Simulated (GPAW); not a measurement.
# Cost against accuracy in the optics of CsSnI3

Settings are changed, step by step, from a base run on CsSnI3. The cell comes from an older database entry, whose edges can differ from later determinations, mostly by under a per cent.

Main program and level: GPAW 26.7.0; DFT, LDA, plane-wave PAW (GPAW data sets), scalar-relativistic, RPA, optical limit.

The database entry behind the starting cell lists a temperature of 500 K, so it need not match the best structure at ambient conditions.

## 1. The starting structure

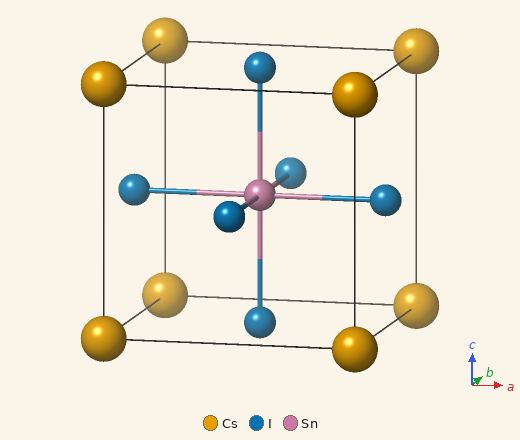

The starting structure, seen slightly off an axis (caesium orange, iodine blue, tin pink). Some periodic images of atoms are drawn too.

## 2. Ground state

First the ground state: is it a metal or has it a gap?

This step: DFT, LDA, plane-wave PAW (GPAW data sets), scalar-relativistic, ground state (GPAW 26.7.0).

Input file gs.py:

```python
from ase import Atoms
from ase.dft.bandgap import bandgap
from gpaw import GPAW, PW, FermiDirac

atoms = Atoms(['Cs', 'I', 'I', 'I', 'Sn'],
              cell=[[6.205700000000, 0.000000000000, 0.000000000000],
                    [0.000000000000, 6.205700000000, 0.000000000000],
                    [0.000000000000, 0.000000000000, 6.205700000000]],
              scaled_positions=[[0.000000000000, 0.000000000000, 0.000000000000],
                                [0.500000000000, 0.500000000000, 0.000000000000],
                                [0.500000000000, 0.000000000000, 0.500000000000],
                                [0.000000000000, 0.500000000000, 0.500000000000],
                                [0.500000000000, 0.500000000000, 0.500000000000]],
              pbc=[True, True, True])
atoms.calc = GPAW(mode=PW(500), xc='LDA', kpts={'size': (4, 4, 4), 'gamma': True},
                  occupations=FermiDirac(0.05), maxiter=150, txt='gs.txt')
print('energy (eV)', atoms.get_potential_energy())
print('Fermi level (eV)', atoms.calc.get_fermi_level())
print('valence electrons', atoms.calc.get_number_of_electrons())
print('gap (eV)', bandgap(atoms.calc, output=None)[0])
print('direct gap (eV)', bandgap(atoms.calc, direct=True, output=None)[0])
atoms.calc.write('gs.gpw')
```

Launch:

```console
$ OMP_NUM_THREADS=1 python gs.py
```

Numbers of over 12 decimals in the logs are rounded to 6 here.

Output:

```text
__  _  _
 | _ |_)|_||  |
 |__||  | ||/\| - 26.7.0

Versions:
  Python: 3.12.14
  ASE:    3.29.0
  Numpy:  2.5.5
  Scipy:  1.18.1
  Libxc:  7.0.0

Input parameters:
  mode=PW(ecut=500.0),
  kpts=MonkhorstPack(size=(4, 4, 4), gamma=True),
  maxiter=150,
  occupations=Occupations(name='fermi-dirac', width=0.05, fixmagmom=False),
  xc=XC(name='LDA')

Diagonalizing LCAO Hamiltonian
Converting LCAO to pw mode
[...]
|         14 |        -1.583 |     2.000 |
|         15 |        -1.583 |     2.000 |
[...]
|         24 |         7.750 |     0.000 |
|         25 |         7.750 |     0.000 |

Gap: 0.269 eV
Transition (v -> c):
  (s=0, k=9, n=21, [0.50, 0.50, 0.50]) -> (s=0, k=9, n=22, [0.50, 0.50, 0.50])
No difference between direct/indirect transitions

--- standard output ---
energy (eV) -16.106604
Fermi level (eV) 3.190974
valence electrons 44.0
gap (eV) 0.269403
direct gap (eV) 0.269403
[key lines of the parts left out:]
Converged in 8 steps
Free energy:     -16.107254
dipole moment: (-65.483309, -65.483309, -65.483309)  # |e|*Ang
```

Wall time 27 s (1 thread of Arm Neoverse V1, shared host); peak memory 0.25 GiB.

Numbers from this step:

```
energy                 : -16.11 eV
Fermi energy           : 3.191 eV
gap on the k-mesh      : 0.2694 eV
direct gap on the mesh : 0.2694 eV
electrons              : 44
```

There is a gap, 0.27 eV on this mesh (points off the mesh can give less), so no carriers' term is needed.

## 3. Bands for the response

At the fixed density, many empty bands are solved on the mesh of the response, since the spectrum sums over them.

This step: DFT, LDA, plane-wave PAW (GPAW data sets), scalar-relativistic, bands at fixed density (GPAW 26.7.0).

Input file nscf.py:

```python
from ase.dft.bandgap import bandgap
from gpaw import GPAW, FermiDirac

calc = GPAW('gs.gpw').fixed_density(kpts={'size': (6, 6, 6), 'gamma': True}, nbands=103, convergence={'bands': 97},
                                    occupations=FermiDirac(0.001), txt='nscf.txt')
print('gap (eV)', bandgap(calc, output=None)[0])
print('direct gap (eV)', bandgap(calc, direct=True, output=None)[0])
print('top band over the Fermi level (eV)', min(calc.get_eigenvalues(kpt=k)[96] for k in range(len(calc.get_ibz_k_points()))) - calc.get_fermi_level())
calc.write('full.gpw', mode='all')
```

Launch:

```console
$ OMP_NUM_THREADS=1 python nscf.py
```

Output:

```text
Diagonalizing LCAO Hamiltonian
Converting LCAO to pw mode
convergence criteria:
- Maximum integral of absolute [eigenst]ate change: 4e-08 eV^2 / valence electron
maximum number of iterations: 150

SCF iterations
|iter     |      energy | eigst |  dens |
|iter:   1||             | +3.71 |       |
|iter:   2||             | +2.44 |       |
|iter:   3||             | +1.54 |       |
[...]
[... 27 further cycles ...]
[...]
|iter:  45||             | -7.26 |       |
|iter:  46||             | -7.33 |       |
|iter:  47||             | -7.43c|       |
SCF steps: 47
  __  _  _
 | _ |_)|_||  |
 |__||  | ||/\| - 26.7.0

Versions:
  Python: 3.12.14
  ASE:    3.29.0
  Numpy:  2.5.5
  Scipy:  1.18.1
  Libxc:  7.0.0

Input parameters:
  mode=PW(ecut=500.0),
  convergence={'bands': 97},
  gpts=array([35, 35, 35]),
  kpts=MonkhorstPack(size=(6, 6, 6), gamma=True),
  maxiter=150,
  nbands=103,
  occupations=Occupations(name='fermi-dirac', width=0.001, fixmagmom=False),
  parallel={},
  xc=XC(name='LDA')

--- standard output ---
gap (eV) 0.269403
direct gap (eV) 0.269403
top band over the Fermi level (eV) 22.750615
```

Wall time 17 min (1 thread); peak memory 0.48 GiB.

## 4. Dielectric function, RPA

Local fields let the induced charge screen the field inside the cell, which as a rule lowers ε, most along directions where the density is uneven.

This step: DFT, LDA, plane-wave PAW (GPAW data sets), scalar-relativistic, RPA, optical limit (GPAW 26.7.0).

Input file df.py:

```python
from gpaw.response.df import DielectricFunction

df = DielectricFunction('full.gpw', frequencies={'type': 'nonlinear', 'domega0': 0.03, 'omega2': 8},
                        ecut=50,
                        eta=0.1,
                        nbands=97,
                        txt='df.txt')
for direction in ['x']:
    df.get_dielectric_function(xc='RPA', direction=direction, filename=f'df_{direction}.csv')
```

Launch:

```console
$ OMP_NUM_THREADS=1 python df.py
```

Output:

```text
Using integrator: PointIntegrator
NonLinearFrequencyDescriptor(from 0.000 to 46.201 eV, 455 points)
Nonperiodic BCs:  [False False False]
Using integrator: PointIntegrator
NonLinearFrequencyDescriptor(from 0.000 to 46.201 eV, 455 points)
Nonperiodic BCs:  [False False False]

Calculating chi0 body with:
    Ground state adapter containing:
    Number of spins: 1
    Number of kpoints: 216
    Number of irreducible kpoints: 20
    Number of completely occupied states: 22
    Number of partially occupied states: 22

    Linear response parametrization:
    q_c: [0.0, 0.0, 0.0]
[...]
Calculating chi0 optical extensions with:
    Ground state adapter containing:
    Number of spins: 1
    Number of kpoints: 216
    Number of irreducible kpoints: 20
    Number of completely occupied states: 22
    Number of partially occupied states: 22

    Linear response parametrization:
    Number of frequency points: 455
    Planewave cutoff: 50.0
    Number of bands: 97
    Number of planewaves: 179
    Broadening (eta): 0.1
Integrating chi0 head and wings.

Symmetries of q_c:
    Direct symmetries (Uq -> q): 48
    Indirect symmetries (TUq -> q): 0
In total 48 allowed symmetries.

20 groups of equivalent kpoints. 90.740741% reduction.

Integral kind: spectral function wings
```

It took 74 s on 1 thread; peak memory 0.96 GiB.

Numbers from this step:

* electronic dielectric constant ε∞, mean over x, y and z (by symmetry where fewer were run): 33.76

The Im ε, E ∥ x has structure finer than the step of the table below, so its rows give means over 1 eV, whole bins alone (the curve runs from 0 to 15.0 eV). Peaks (eV: height): 0.3: 32.6, 0.9: 13.8, 1.5: 13.0, 1.9: 14.8.

Sum at mesh points, not converged in k; values under the direct gap are tails of Lorentzian lines. Im ε, E ∥ x against photon energy; means over each step:

| photon energy (eV) | Im ε, E ∥ x |
| --- | --- |
| 1 | 7.54 |
| 2 | 9.43 |
| 3 | 4.23 |
| 4 | 2.84 |
| 5 | 2.26 |
| 6 | 3.11 |
| 7 | 2.22 |
| 8 | 2.28 |
| 9 | 2.04 |
| 10 | 1.16 |
| 11 | 0.971 |
| 12 | 1.09 |
| 13 | 1.10 |
| 14 | 0.916 |

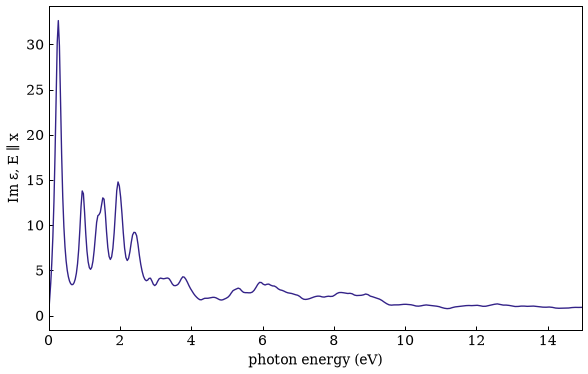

Im ε, E ∥ x, plotted against photon energy.

## 5. Broadening, 0.5 eV

Only the lines' width or shape changes, not the transitions.

Changes to df.py since step 4:

```diff
@@ -4,3 +4,3 @@
                         ecut=50,
-                        eta=0.1,
+                        eta=0.5,
                         nbands=97,
```

Launch:

```console
$ OMP_NUM_THREADS=1 python df.py
```

Output:

```text
Using integrator: PointIntegrator
NonLinearFrequencyDescriptor(from 0.000 to 46.201 eV, 455 points)
Nonperiodic BCs:  [False False False]
Using integrator: PointIntegrator
NonLinearFrequencyDescriptor(from 0.000 to 46.201 eV, 455 points)
Nonperiodic BCs:  [False False False]

Calculating chi0 body with:
    Ground state adapter containing:
    Number of spins: 1
    Number of kpoints: 216
    Number of irreducible kpoints: 20
    Number of completely occupied states: 22
    Number of partially occupied states: 22

    Linear response parametrization:
    q_c: [0.0, 0.0, 0.0]
[...]
Calculating chi0 optical extensions with:
    Ground state adapter containing:
    Number of spins: 1
    Number of kpoints: 216
    Number of irreducible kpoints: 20
    Number of completely occupied states: 22
    Number of partially occupied states: 22

    Linear response parametrization:
    Number of frequency points: 455
    Planewave cutoff: 50.0
    Number of bands: 97
    Number of planewaves: 179
    Broadening (eta): 0.5
Integrating chi0 head and wings.

Symmetries of q_c:
    Direct symmetries (Uq -> q): 48
    Indirect symmetries (TUq -> q): 0
In total 48 allowed symmetries.

20 groups of equivalent kpoints. 90.740741% reduction.

Integral kind: spectral function wings
```

Wall time 75 s (1 thread); peak memory 0.97 GiB.

Numbers from this step:

```
electronic dielectric constant ε∞, mean over x, y and z (by symmetry where fewer were run) : 16.22
```

The Im ε has structure finer than the step of the table below, so its rows give means over 1 eV, whole bins alone (the curve runs from 0 to 15.0 eV). Peaks (eV: height): base run 0.3: 32.6, 0.9: 13.8, 1.5: 13.0, 1.9: 14.8; broadening, 0.5 eV 1.8: 7.43.

The runs together. The Im ε by photon energy; means over each step:

| photon energy (eV) | base run | broadening, 0.5 eV |
| --- | --- | --- |
| 1 | 7.54 | 6.41 |
| 2 | 9.43 | 7.00 |
| 3 | 4.23 | 4.42 |
| 4 | 2.84 | 2.96 |
| 5 | 2.26 | 2.43 |
| 6 | 3.11 | 2.72 |
| 7 | 2.22 | 2.29 |
| 8 | 2.28 | 2.12 |
| 9 | 2.04 | 1.86 |
| 10 | 1.16 | 1.31 |
| 11 | 0.971 | 1.08 |
| 12 | 1.09 | 1.08 |
| 13 | 1.10 | 1.05 |
| 14 | 0.916 | 0.924 |

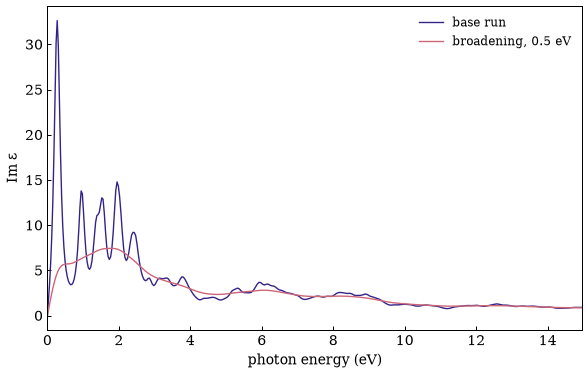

Im ε against photon energy.

ε∞ goes from 33.8 to 16.2, at about the same cost with the bands' step included (this step alone took 75 s, against 74 s).

## 6. Fewer bands

Transitions reach only as high as the empty bands summed, and the bands left out also lower the static response.

Changes to df.py since step 5:

```diff
@@ -4,4 +4,4 @@
                         ecut=50,
-                        eta=0.5,
-                        nbands=97,
+                        eta=0.1,
+                        nbands=47,
                         txt='df.txt')
```

Launch:

```console
$ OMP_NUM_THREADS=1 python df.py
```

Output:

```text
Using integrator: PointIntegrator
NonLinearFrequencyDescriptor(from 0.000 to 33.419 eV, 409 points)
Nonperiodic BCs:  [False False False]
Using integrator: PointIntegrator
NonLinearFrequencyDescriptor(from 0.000 to 33.419 eV, 409 points)
Nonperiodic BCs:  [False False False]

Calculating chi0 body with:
    Ground state adapter containing:
    Number of spins: 1
    Number of kpoints: 216
    Number of irreducible kpoints: 20
    Number of completely occupied states: 22
    Number of partially occupied states: 22

    Linear response parametrization:
    q_c: [0.0, 0.0, 0.0]
[...]
Calculating chi0 optical extensions with:
    Ground state adapter containing:
    Number of spins: 1
    Number of kpoints: 216
    Number of irreducible kpoints: 20
    Number of completely occupied states: 22
    Number of partially occupied states: 22

    Linear response parametrization:
    Number of frequency points: 409
    Planewave cutoff: 50.0
    Number of bands: 47
    Number of planewaves: 179
    Broadening (eta): 0.1
Integrating chi0 head and wings.

Symmetries of q_c:
    Direct symmetries (Uq -> q): 48
    Indirect symmetries (TUq -> q): 0
In total 48 allowed symmetries.

20 groups of equivalent kpoints. 90.740741% reduction.

Integral kind: spectral function wings
```

The job ended after 33 s (1 thread; peak memory 0.93 GiB).

Numbers from this step:

```
electronic dielectric constant ε∞, mean over x, y and z (by symmetry where fewer were run) : 33.67
```

The runs together. The Im ε by photon energy; read off at these points:

| photon energy (eV) | base run | fewer bands |
| --- | --- | --- |
| 0.0 | 0 | 0 |
| 0.3 | 30.2 | 30.2 |
| 1.0 | 12.1 | 12.0 |
| 1.5 | 12.5 | 12.5 |
| 2.0 | 13.8 | 13.8 |
| 2.4 | 9.20 | 9.18 |
| 3.0 | 3.39 | 3.37 |
| 4.0 | 2.85 | 2.87 |
| 5.0 | 1.96 | 1.94 |
| 6.0 | 3.54 | 3.46 |
| 7.0 | 2.21 | 2.23 |
| 8.0 | 2.20 | - |
| 9.0 | 2.20 | - |
| 10.0 | 1.24 | - |
| 11.0 | 0.919 | - |
| 12.0 | 1.12 | - |
| 13.0 | 1.05 | - |
| 14.0 | 0.930 | - |

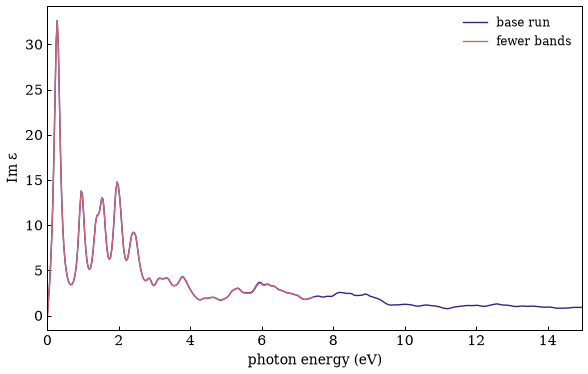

Im ε, plotted against photon energy.

ε∞ goes from 33.8 to 33.7, at about the same cost with the bands' step included (this step alone took 33 s, against 74 s).

The most distinct maxima of the Im ε (base run) lie at 0.27, 0.94, 1.52 and 1.95 eV, the highest at 0.274 eV. 

## 7. Local-field cutoff, 15 eV

The size of the dielectric matrix is changed.

Input file df.py:

```python
from gpaw.response.df import DielectricFunction

df = DielectricFunction('full.gpw', frequencies={'type': 'nonlinear', 'domega0': 0.03, 'omega2': 8},
                        ecut=15,
                        eta=0.1,
                        nbands=97,
                        txt='df.txt')
for direction in ['x']:
    df.get_dielectric_function(xc='RPA', direction=direction, filename=f'df_{direction}.csv')
```

Launch:

```console
$ OMP_NUM_THREADS=1 python df.py
```

Output:

```text
Using integrator: PointIntegrator
NonLinearFrequencyDescriptor(from 0.000 to 46.201 eV, 455 points)
Nonperiodic BCs:  [False False False]
Using integrator: PointIntegrator
NonLinearFrequencyDescriptor(from 0.000 to 46.201 eV, 455 points)
Nonperiodic BCs:  [False False False]

Calculating chi0 body with:
    Ground state adapter containing:
    Number of spins: 1
    Number of kpoints: 216
    Number of irreducible kpoints: 20
    Number of completely occupied states: 22
    Number of partially occupied states: 22

    Linear response parametrization:
    q_c: [0.0, 0.0, 0.0]
[...]
Calculating chi0 optical extensions with:
    Ground state adapter containing:
    Number of spins: 1
    Number of kpoints: 216
    Number of irreducible kpoints: 20
    Number of completely occupied states: 22
    Number of partially occupied states: 22

    Linear response parametrization:
    Number of frequency points: 455
    Planewave cutoff: 15.0
    Number of bands: 97
    Number of planewaves: 27
    Broadening (eta): 0.1
Integrating chi0 head and wings.

Symmetries of q_c:
    Direct symmetries (Uq -> q): 48
    Indirect symmetries (TUq -> q): 0
In total 48 allowed symmetries.

20 groups of equivalent kpoints. 90.740741% reduction.

Integral kind: spectral function wings
```

Wall time 66 s (1 thread); peak memory 0.43 GiB.

This step gave:

| Property | Result |
| --- | --- |
| electronic dielectric constant ε∞, mean over x, y and z (by symmetry where fewer were run) | 35.44 |

The local-field cutoff is low, so local fields may not be converged.

The Im ε has structure finer than the step of the table below, so its rows give means over 1 eV, whole bins alone (the curve runs from 0 to 15.0 eV). Peaks (eV: height): base run 0.3: 32.6, 0.9: 13.8, 1.5: 13.0, 1.9: 14.8; local-field cutoff, 15 eV 0.3: 33.8, 0.9: 15.1, 1.5: 14.1, 1.9: 15.8.

The runs together. Im ε against photon energy; means over each step:

| photon energy (eV) | base run | local-field cutoff, 15 eV |
| --- | --- | --- |
| 1 | 7.54 | 8.31 |
| 2 | 9.43 | 9.94 |
| 3 | 4.23 | 4.26 |
| 4 | 2.84 | 2.79 |
| 5 | 2.26 | 2.31 |
| 6 | 3.11 | 3.42 |
| 7 | 2.22 | 2.54 |
| 8 | 2.28 | 2.81 |
| 9 | 2.04 | 2.19 |
| 10 | 1.16 | 1.21 |
| 11 | 0.971 | 1.05 |
| 12 | 1.09 | 1.19 |
| 13 | 1.10 | 1.19 |
| 14 | 0.916 | 0.983 |

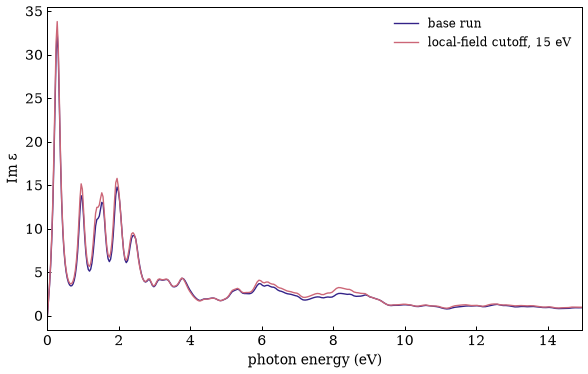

Im ε, plotted against photon energy.

ε∞ goes from 33.8 to 35.4, at about the same cost with the bands' step included (this step alone took 66 s, against 74 s).

## 8. Coarser mesh, 4×4×4

The spectrum is a sum over the zone, so the mesh is the first thing to converge.

This step: DFT, LDA, plane-wave PAW (GPAW data sets), scalar-relativistic, bands at fixed density (GPAW 26.7.0).

Changes to nscf.py since step 3:

```diff
@@ -3,3 +3,3 @@
 
-calc = GPAW('gs.gpw').fixed_density(kpts={'size': (6, 6, 6), 'gamma': True}, nbands=103, convergence={'bands': 97},
+calc = GPAW('gs.gpw').fixed_density(kpts={'size': (4, 4, 4), 'gamma': True}, nbands=103, convergence={'bands': 97},
                                     occupations=FermiDirac(0.001), txt='nscf.txt')
```

Launch:

```console
$ OMP_NUM_THREADS=1 python nscf.py
```

Output:

```text
Diagonalizing LCAO Hamiltonian
Converting LCAO to pw mode
convergence criteria:
- Maximum integral of absolute [eigenst]ate change: 4e-08 eV^2 / valence electron
maximum number of iterations: 150

SCF iterations
|iter     |      energy | eigst |  dens |
|iter:   1||             | +3.71 |       |
|iter:   2||             | +2.44 |       |
|iter:   3||             | +1.53 |       |
[...]
|iter:  37||             | -6.05 |       |
|iter:  38||             | -6.12 |       |
```

It took 7.6 min on 1 thread; peak memory 0.37 GiB.

The run was cut off at its time limit.

## 9. Runs side by side

Times include the step that made the bands; memory is that of the last step alone.

Times are for 1 thread of Arm Neoverse V1, shared host. Results by setting:

| no. | run | electronic dielectric constant ε∞, mean over x, y and z (by symmetry where fewer were run) | time | memory (GiB) |
| --- | --- | --- | --- | --- |
| 1 | dielectric function, RPA | 33.76 | 19 min | 0.96 |
| 2 | broadening, 0.5 eV | 16.22 | 19 min | 0.97 |
| 3 | fewer bands | 33.67 | 18 min | 0.93 |
| 4 | local-field cutoff, 15 eV | 35.44 | 18 min | 0.43 |

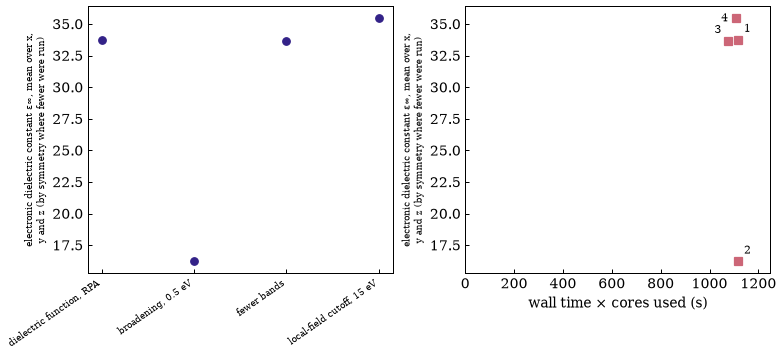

The series as plots; the last panel sets the first result against cost, with the runs numbered as in the table.

## 10. Outcome

- electronic dielectric constant ε∞, mean over x, y and z (by symmetry where fewer were run) (RPA): 33.8

**Reading.** ε∞ moves most in “broadening, 0.5 eV” (-52 %) and “local-field cutoff, 15 eV” (+5 %). It changes by under 1 % in “fewer bands”. On the mesh the gap is 0.27 eV and the least direct gap 0.27 eV. Across the runs of step 9 the electronic dielectric constant ε∞, mean over x, y and z (by symmetry where fewer were run) runs from 16.2 (broadening, 0.5 eV) to 35.4 (local-field cutoff, 15 eV). Excitons and phonon-assisted transitions are missing; LDA gaps are as a rule too small, which pulls the onset down and ε∞ up. Spin-orbit coupling is left out although heavy atoms are present. The gap is small and seen on the mesh alone; bands may touch between the points, and no carriers' term was added. In the base run the sum runs over mesh points 0.17 Å⁻¹ apart with no interpolation, so peaks are partly noise of the mesh; over so small a direct gap single mesh points weigh heavily, so ε∞, n and their changes from run to run can be far off. Besides steps told in other documents, this task had 1 step that ran out of time; those not told in a step above aren't shown.

[Machine, clock and banner lines and Python warnings are left out of the logs.]

[Logs are printed without paths, hosts, clocks, repeated set-up lines and the standing remarks that a program may print on its own settings, such as how far it seeks lower states.]

[Hosts, paths, dates, database ids (printed as entryN), source tags and the programs' standing remarks are cut or masked in the printed files.]
